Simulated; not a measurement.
# CH2N (quartet): one geometry, many settings

Aim: run CH2N (quartet) at one geometry under a spread of methods and options, and see what each costs and gives.

Method: the settings change from run to run; program: unnamed code, Gaussian basis.

15 further runs of the same task are left out: 6 that didn't finish, 9 set aside as unsound or not needed.

### 1 What is computed

The geometry is a PBE0/def2-TZVP stationary point (not a proven minimum).

4 atoms, charge 0, spin multiplicity 4.

Atoms are counted from 1 here; the program's logs count them from 0.

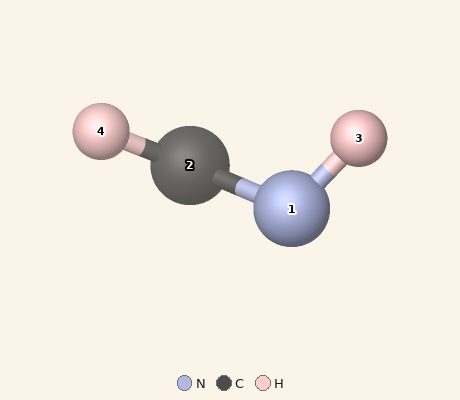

The structure; nitrogen light blue, carbon dark grey, hydrogen pink; atoms are numbered from 1 in the order of the file.

Geometry (Å):

```xyz
4
charge 0, multiplicity 4
N    -0.0301   -0.1308    0.6612
C     0.1162    0.1026   -0.7459
H    -0.2826    0.7427    1.1410
H    -0.6838   -0.1484   -1.4423
```

### 2 HF/cc-pVDZ

File in.yaml:

```yaml
crystal:
  periodic: [false, false, false]
  atoms:
    - {symbol: N, position_ang: [-0.030066, -0.130755, 0.661245]}
    - {symbol: C, position_ang: [0.116167, 0.102607, -0.745850]}
    - {symbol: H, position_ang: [-0.282647, 0.742725, 1.141042]}
    - {symbol: H, position_ang: [-0.683794, -0.148384, -1.442336]}
basis:
  gaussian: {orbitals: cc-pVDZ}
magnetization: {spin_polarized: false, initial_magnetization: 3}
hamiltonian: {xc: hf}
output: {orbitals: {seedname: orbitals}}
```

Launch:

```
$ dft run in.yaml --threads 1 --pin off --events-out ev --progress --plain --max-ram 2393MiB
```

Output:

```text
Functional definition: HF
  name "HF"
  cite "Fock, Z. Phys. 61, 126 (1930) doi:10.1007/BF01340294"
  parent pbe
  exchange = exact_x
  correlation = 0
359 factors; integrals over basis functions are off by at most 1.0e-3 eV
mean field evaluation 1: about -2537.6932 eV, gradient 1.3e1 eV
mean field evaluation 2: about -2537.6941 eV, gradient 1.3e1 eV
mean field evaluation 4: about -2539.0917 eV, gradient 1.3e0 eV
mean field evaluation 8: about -2539.1329 eV, gradient 2.6e-1 eV
mean field evaluation 16: about -2535.9792 eV, gradient 2.3e1 eV
mean field evaluation 32: about -2538.5669 eV, gradient 2.5e0 eV
mean field -2539.13845241 eV, -93.3116170362 hartree, gradient 1.8e-5 eV, S^2 3.750000; 0 other end points of the search recorded, 0 dependent functions left out
reference -2539.13845241 eV, -93.3116170362 hartree; 9, 6 occupied and 29, 32 virtual orbitals, 359 factors
Total energy: -2539.13845241 eV, -93.3116170362 hartree
```

It took 0.18 s on 1 thread of Arm Neoverse V1, shared host.

### 3 CCSD(T) on UHF/cc-pVDZ

in.yaml, as its differences from that of step 2:

```diff
@@ -8,5 +8,5 @@
 basis:
-  gaussian: {orbitals: cc-pVDZ}
-magnetization: {spin_polarized: false, initial_magnetization: 3}
-hamiltonian: {xc: hf}
-output: {orbitals: {seedname: orbitals}}
+  gaussian: {orbitals: cc-pVDZ, fitting: {mean_field: def2-universal-jkfit}}
+magnetization: {spin_polarized: true, initial_magnetization: 3}
+correlation: {method: ccsd_t, electrons: valence}
+output: {forces: true}
```

The command is unchanged.

Output, cut to the lines that bear on the results:

```text
Functional definition: HF
  name "HF"
  cite "Fock, Z. Phys. 61, 126 (1930) doi:10.1007/BF01340294"
  parent pbe
[...]
188 factors; integrals over basis functions are off by at most 2.6e-1 eV
[...]
mean field -2539.32318998 eV, -93.3184060168 hartree, gradient 2.8e-6 eV, S^2 3.762900; 3 other end points of the search recorded, 0 dependent functions left out
determinant -2539.32318998 eV, -93.3184060168 hartree, with singles and doubles -2546.04822003 eV, -93.5655463125 hartree
determinant -2537.69117257 eV, -93.2584304830 hartree, with singles and doubles -2544.52775740 eV, -93.5096703414 hartree
2 core orbitals not correlated: weight in the atoms' cores, before any rotation towards them, 1.000 or more for the frozen orbitals, at most 0.000 for the correlated occupied ones
reference -2539.32318998 eV, -93.3184060168 hartree; 7, 4 occupied and 29, 32 virtual orbitals, 188 factors
second order -5.87171098 eV of doubles, -0.00000000 eV of singles
cycle   1  -6.72508821 eV  change   -5.8e-5 eV  update   2.1e-3
[...]
cycle  12  -6.72653387 eV  change    1.6e-7 eV  update   4.2e-7
perturbative correction -0.15374915 eV, -0.0056501771 hartree
[...]
Total energy: -2546.20347301 eV, -93.5712517543 hartree
Atom 0 at    -0.030066    -0.130755     0.661245 Å, force     0.027613    -0.690534     0.748431 eV/Å
Atom 1 at     0.116167     0.102607    -0.745850 Å, force     0.508537     0.359346    -0.548174 eV/Å
Atom 2 at    -0.282647     0.742725     1.141042 Å, force    -0.119119     0.463510     0.134103 eV/Å
Atom 3 at    -0.683794    -0.148384    -1.442336 Å, force    -0.417031    -0.132322    -0.334360 eV/Å
Dipole moment:    -0.139780     0.235598     0.016635 e Å
```

It took 1.9 s on 1 thread of Arm Neoverse V1, shared host.

From the report: ⟨S²⟩ of the determinant 3.763 (pure quartet: 3.75); correlation -6.8803 eV; T1 0.020; largest double amplitude 0.02.

### 4 CCSDT(Q)/B on ROHF/6-31G

File in.yaml:

```yaml
crystal:
  periodic: [false, false, false]
  atoms:
    - {symbol: N, position_ang: [-0.030066, -0.130755, 0.661245]}
    - {symbol: C, position_ang: [0.116167, 0.102607, -0.745850]}
    - {symbol: H, position_ang: [-0.282647, 0.742725, 1.141042]}
    - {symbol: H, position_ang: [-0.683794, -0.148384, -1.442336]}
basis:
  gaussian: {orbitals: 6-31G}
magnetization: {spin_polarized: false, initial_magnetization: 3}
correlation: {method: ccsdt_q_b, electrons: outside_noble_gas, diis_vectors: 2}
scf: {lower_state_search: light}
```

Launched as before.

Output, cut to the lines that bear on the results:

```text
Functional definition: HF
  name "HF"
  cite "Fock, Z. Phys. 61, 126 (1930) doi:10.1007/BF01340294"
  parent pbe
[...]
523 factors; integrals over basis functions are off by at most 4.2e-8 eV
[...]
mean field -2537.84415451 eV, -93.2640524657 hartree, gradient 1.7e-6 eV, S^2 3.750000; 3 other end points of the search recorded, 0 dependent functions left out
[...]
determinant -2537.84415451 eV, -93.2640524657 hartree, with singles and doubles -2542.12318487 eV, -93.4213039310 hartree
determinant -2536.36970628 eV, -93.2098674928 hartree, with singles and doubles -2540.73576077 eV, -93.3703170356 hartree
2 core orbitals not correlated: weight in the atoms' cores, before any rotation towards them, 1.000 or more for the frozen orbitals, at most 0.000 for the correlated occupied ones
reference -2537.84415451 eV, -93.2640524657 hartree; 7, 4 occupied and 13, 16 virtual orbitals, 523 factors
second order -3.54583198 eV of doubles, -0.06064523 eV of singles
cycle   1  -4.03278293 eV  change   -4.3e-1 eV  update   6.0e-2
[...]
cycle  34  -4.36341566 eV  change    2.0e-8 eV  update   1.3e-6
perturbative correction -0.00723992 eV, -0.0002660622 hartree
Total energy: -2542.21481009 eV, -93.4246710959 hartree
```

Run time: 3.4 s. Hardware: 1 thread of Arm Neoverse V1, shared host.

From the report: correlation -4.3707 eV; T1 0.021; largest double amplitude 0.03.

### 5 BCCD on UHF/cc-pVDZ

File in.yaml:

```yaml
crystal:
  periodic: [false, false, false]
  atoms:
    - {symbol: N, position_ang: [-0.030066, -0.130755, 0.661245]}
    - {symbol: C, position_ang: [0.116167, 0.102607, -0.745850]}
    - {symbol: H, position_ang: [-0.282647, 0.742725, 1.141042]}
    - {symbol: H, position_ang: [-0.683794, -0.148384, -1.442336]}
basis:
  gaussian: {orbitals: cc-pVDZ}
magnetization: {spin_polarized: true, initial_magnetization: 3}
correlation: {method: bccd, electrons: outside_noble_gas}
scf: {omitted_lower_state_checks: [cluster_reference]}
```

Same command.

Output, cut to the lines that bear on the results:

```text
Functional definition: HF
  name "HF"
  cite "Fock, Z. Phys. 61, 126 (1930) doi:10.1007/BF01340294"
  parent pbe
[...]
359 factors; integrals over basis functions are off by at most 1.0e-3 eV
[...]
mean field -2539.32434378 eV, -93.3184484180 hartree, gradient 2.4e-6 eV, S^2 3.762901; 2 other end points of the search recorded, 0 dependent functions left out
2 core orbitals not correlated: weight in the atoms' cores, before any rotation towards them, 1.000 or more for the frozen orbitals, at most 0.000 for the correlated occupied ones
reference -2539.32434378 eV, -93.3184484180 hartree; 7, 4 occupied and 29, 32 virtual orbitals, 359 factors
second order -5.87360101 eV of doubles, -0.00000000 eV of singles
cycle   1  -6.47865403 eV  change   -6.1e-1 eV  update   5.7e-2
[...]
cycle  14  -6.71616930 eV  change    8.8e-6 eV  update   9.1e-6
Total energy: -2546.04051308 eV, -93.5652630874 hartree
Checks for a lower state left out: cluster_reference
```

It took 0.78 s on 1 thread of Arm Neoverse V1, shared host.

From the report: ⟨S²⟩ of the determinant 3.763 (pure quartet: 3.75); correlation -6.7162 eV; largest double amplitude 0.02.

### 6 CCSDT(Q) on ROHF/STO-3G

File in.yaml:

```yaml
crystal:
  periodic: [false, false, false]
  atoms:
    - {symbol: N, position_ang: [-0.030066, -0.130755, 0.661245]}
    - {symbol: C, position_ang: [0.116167, 0.102607, -0.745850]}
    - {symbol: H, position_ang: [-0.282647, 0.742725, 1.141042]}
    - {symbol: H, position_ang: [-0.683794, -0.148384, -1.442336]}
basis:
  gaussian: {orbitals: STO-3G}
magnetization: {spin_polarized: false, initial_magnetization: 3}
correlation: {method: ccsdt_q, electrons: outside_noble_gas}
```

The command is unchanged.

Output, cut to the lines that bear on the results:

```text
Functional definition: HF
  name "HF"
  cite "Fock, Z. Phys. 61, 126 (1930) doi:10.1007/BF01340294"
  parent pbe
[...]
187 factors; integrals over basis functions are off by at most 2.5e-8 eV
[...]
mean field -2506.86070403 eV, -92.1254316618 hartree, gradient 2.8e-6 eV, S^2 3.750000; 1 other end points of the search recorded, 0 dependent functions left out
determinant -2506.86070403 eV, -92.1254316618 hartree, with singles and doubles -2508.92179926 eV, -92.2011755146 hartree
determinant -2504.94254778 eV, -92.0549407200 hartree, with singles and doubles -2507.00485915 eV, -92.1307292650 hartree
2 core orbitals not correlated: weight in the atoms' cores, before any rotation towards them, 1.000 or more for the frozen orbitals, at most 0.000 for the correlated occupied ones
reference -2506.86070403 eV, -92.1254316618 hartree; 7, 4 occupied and 3, 6 virtual orbitals, 187 factors
second order -1.35609884 eV of doubles, -0.03596414 eV of singles
cycle   1  -1.79811938 eV  change   -4.0e-1 eV  update   5.3e-2
[...]
cycle  16  -2.08378895 eV  change    7.3e-7 eV  update   6.6e-7
perturbative correction -0.00035871 eV, -0.0000131823 hartree
Total energy: -2508.94485169 eV, -92.2020226756 hartree
```

It took 0.54 s on 1 thread of Arm Neoverse V1, shared host.

From the report: correlation -2.0841 eV; T1 0.014; largest double amplitude 0.04.

### 7 CASSCF(5,4)/cc-pVDZ

in.yaml, as its differences from that of step 6:

```diff
@@ -8,4 +8,7 @@
 basis:
-  gaussian: {orbitals: STO-3G}
+  gaussian: {orbitals: cc-pVDZ}
 magnetization: {spin_polarized: false, initial_magnetization: 3}
-correlation: {method: ccsdt_q, electrons: outside_noble_gas}
+hamiltonian: {pseudopotentials: {relativity: none}}
+correlation: {active_space: {window: {electrons: 5, orbitals: 4}}}
+accuracy: high
+output: {forces: true}
```

Same command.

Output, cut to the lines that bear on the results:

```text
Functional definition: HF
  name "HF"
  cite "Fock, Z. Phys. 61, 126 (1930) doi:10.1007/BF01340294"
  parent pbe
[...]
814 factors; integrals over basis functions are off by at most 2.4e-9 eV
[...]
mean field -2539.13849141 eV, -93.3116184696 hartree, gradient 2.7e-8 eV, S^2 3.750000; 2 other end points of the search recorded, 0 dependent functions left out
reference -2539.13849141 eV, -93.3116184696 hartree; 9, 6 occupied and 29, 32 virtual orbitals, 814 factors
state -2539.13849141 eV, -93.3116184696 hartree
[...]
Total energy: -2539.13849141 eV, -93.3116184696 hartree
Atom 0 at    -0.030066    -0.130755     0.661245 Å, force    -0.082068     0.259850     0.624693 eV/Å
Atom 1 at     0.116167     0.102607    -0.745850 Å, force    -0.045566     0.039970    -0.355012 eV/Å
Atom 2 at    -0.282647     0.742725     1.141042 Å, force     0.075243    -0.368142    -0.334981 eV/Å
Atom 3 at    -0.683794    -0.148384    -1.442336 Å, force     0.052391     0.068322     0.065299 eV/Å
Dipole moment:    -0.132083     0.275932    -0.052883 e Å
```

It took 1.1 s on 1 thread of Arm Neoverse V1, shared host.

From the report: 4 determinants; active occupations 2.00, 1.00, 1.00, 1.00. With so small a space the active step adds no correlation: the energy is the mean field's.

### 8 CCSD/6-31G

File in.yaml:

```yaml
crystal:
  periodic: [false, false, false]
  atoms:
    - {symbol: N, position_ang: [-0.030066, -0.130755, 0.661245]}
    - {symbol: C, position_ang: [0.116167, 0.102607, -0.745850]}
    - {symbol: H, position_ang: [-0.282647, 0.742725, 1.141042]}
    - {symbol: H, position_ang: [-0.683794, -0.148384, -1.442336]}
basis:
  gaussian: {orbitals: 6-31G}
magnetization: {spin_polarized: true, initial_magnetization: 3}
hamiltonian: {xc: {name: PBE}}
correlation: {method: ccsd, electrons: all}
accuracy: high
```

Launched as before.

Output, cut to the lines that bear on the results:

```text
Functional definition: PBE
  name "PBE"
  cite "Perdew, Burke & Ernzerhof, Phys. Rev. Lett. 77, 3865 (1996) doi:10.1103/PhysRevLett.77.3865"
  parent pbe
[...]
544 factors; integrals over basis functions are off by at most 2.8e-9 eV
[...]
mean field -2548.74270641 eV, -93.6645668608 hartree, gradient 2.4e-8 eV, S^2 3.752607; 1 other end points of the search recorded, 0 dependent functions left out
reference -2537.52954026 eV, -93.2524906054 hartree; 9, 6 occupied and 13, 16 virtual orbitals, 544 factors
second order -3.88634872 eV of doubles, -0.27891245 eV of singles
cycle   1  -4.40195714 eV  change   -2.4e-1 eV  update   5.1e-2
[...]
cycle  27  -4.63083241 eV  change   -1.4e-9 eV  update   1.4e-9
Total energy: -2542.16037267 eV, -93.4226705574 hartree
```

Run time: 1.8 s. Hardware: 1 thread of Arm Neoverse V1, shared host.

From the report: ⟨S²⟩ of the determinant 3.753 (pure quartet: 3.75); correlation -4.6308 eV; T1 0.021; largest double amplitude 0.03. The orbitals are Kohn-Sham ones, so correlation energy and T1 don't compare with those on Hartree-Fock orbitals.

### 9 MP2 on ROHF/cc-pVDZ

in.yaml, as its differences from that of step 8:

```diff
@@ -8,6 +8,4 @@
 basis:
-  gaussian: {orbitals: 6-31G}
-magnetization: {spin_polarized: true, initial_magnetization: 3}
-hamiltonian: {xc: {name: PBE}}
-correlation: {method: ccsd, electrons: all}
-accuracy: high
+  gaussian: {orbitals: cc-pVDZ}
+magnetization: {spin_polarized: false, initial_magnetization: 3}
+correlation: {method: mp2, electrons: outside_noble_gas}
```

Launched as before.

Output:

```text
Functional definition: HF
  name "HF"
  cite "Fock, Z. Phys. 61, 126 (1930) doi:10.1007/BF01340294"
  parent pbe
  exchange = exact_x
  correlation = 0
359 factors; integrals over basis functions are off by at most 1.0e-3 eV
mean field evaluation 1: about -2537.6932 eV, gradient 1.3e1 eV
mean field evaluation 2: about -2537.6941 eV, gradient 1.3e1 eV
mean field evaluation 4: about -2539.0917 eV, gradient 1.3e0 eV
mean field evaluation 8: about -2539.1329 eV, gradient 2.6e-1 eV
mean field evaluation 16: about -2539.1280 eV, gradient 6.5e-1 eV
mean field -2539.13845241 eV, -93.3116170362 hartree, gradient 4.0e-6 eV, S^2 3.750000; 2 other end points of the search recorded, 0 dependent functions left out
mean field evaluation 32: about -2539.3243 eV, gradient 6.5e-4 eV
2 core orbitals not correlated: weight in the atoms' cores, before any rotation towards them, 1.000 or more for the frozen orbitals, at most 0.000 for the correlated occupied ones
reference -2539.13845241 eV, -93.3116170362 hartree; 7, 4 occupied and 29, 32 virtual orbitals, 359 factors
second order -5.94507063 eV of doubles, -0.12369101 eV of singles
Total energy: -2545.20721405 eV, -93.5346399129 hartree
```

Wall time 0.27 s (1 thread of Arm Neoverse V1, shared host).

### 10 NEVPT2(9,6)/cc-pVDZ

in.yaml, as its differences from that of step 9:

```diff
@@ -10,2 +10,3 @@
 magnetization: {spin_polarized: false, initial_magnetization: 3}
-correlation: {method: mp2, electrons: outside_noble_gas}
+hamiltonian: {pseudopotentials: {relativity: scalar}}
+correlation: {method: sc_nevpt2, electrons: outside_noble_gas, active_space: {window: {electrons: 9, orbitals: 6}}}
```

The command is unchanged.

Output:

```text
Functional definition: HF
  name "HF"
  cite "Fock, Z. Phys. 61, 126 (1930) doi:10.1007/BF01340294"
  parent pbe
  exchange = exact_x
  correlation = 0
359 factors; integrals over basis functions are off by at most 1.0e-3 eV
mean field evaluation 1: about -2538.8257 eV, gradient 1.3e1 eV
mean field evaluation 2: about -2538.8267 eV, gradient 1.3e1 eV
mean field evaluation 4: about -2540.2230 eV, gradient 1.3e0 eV
mean field evaluation 8: about -2540.2642 eV, gradient 2.6e-1 eV
mean field evaluation 16: about -2540.2594 eV, gradient 6.5e-1 eV
mean field -2540.26979205 eV, -93.3531930012 hartree, gradient 4.0e-6 eV, S^2 3.750000; 2 other end points of the search recorded, 0 dependent functions left out
reference -2540.26979205 eV, -93.3531930012 hartree; 9, 6 occupied and 29, 32 virtual orbitals, 359 factors
state -2540.27888980 eV, -93.3535273372 hartree
state -2540.27888980 eV, -93.3535273372 hartree; corrected -2545.86465689 eV, -93.5588004916 hartree
Total energy: -2545.86465689 eV, -93.5588004916 hartree
Relativity: scalar
```

It took 0.36 s on 1 thread of Arm Neoverse V1, shared host.

From the report: 20 determinants; active occupations 2.00, 2.00, 2.00, 1.00, 1.00, 1.00.

### 11 All runs side by side

Where basis and cores are those of an earlier UCCSDT(Q)/cc-pVDZ run (-2546.2369 eV), and the state is the same kind, the miss against it is given.

| level | correlated | functions | energy (eV) | from UCCSDT(Q) (meV) | time |
| --- | --- | --- | --- | --- | --- |
| HF/cc-pVDZ |  | 38 | -2539.1385 | 7098.5 | 0.18 s |
| CCSD(T) on UHF/cc-pVDZ | valence | 38 | -2546.2035 | 33.5 | 1.9 s |
| CCSDT(Q)/B on ROHF/6-31G | outside noble gas | 22 | -2542.2148 |  | 3.4 s |
| BCCD on UHF/cc-pVDZ | outside noble gas | 38 | -2546.0405 | 196.4 | 0.78 s |
| CCSDT(Q) on ROHF/STO-3G | outside noble gas | 12 | -2508.9449 |  | 0.54 s |
| CASSCF(5,4)/cc-pVDZ |  | 38 | -2539.1385 |  | 1.1 s |
| CCSD/6-31G (on PBE orbitals) | all | 22 | -2542.1604 |  | 1.8 s |
| MP2 on ROHF/cc-pVDZ | outside noble gas | 38 | -2545.2072 | 1029.7 | 0.27 s |
| NEVPT2(9,6)/cc-pVDZ (relativity set) | outside noble gas | 38 | -2545.8647 |  | 0.36 s |

### 12 Outcome

| quantity | value |
| --- | --- |
| runs | 9 |
| quickest | HF/cc-pVDZ, 0.18 s |
| slowest | CCSDT(Q)/B on ROHF/6-31G, 3.4 s |

**Reading.** Total energies in different bases, with other cores or another treatment of relativity can't be set against each other. CCSDT(Q)/B on ROHF/6-31G took 19 times as long as HF/cc-pVDZ; the jobs differ in more than the method. Among the correlated runs with a miss given, it spans +33 to +1030 meV. Hartree-Fock, CASSCF and CASCI lack dynamic correlation by design.
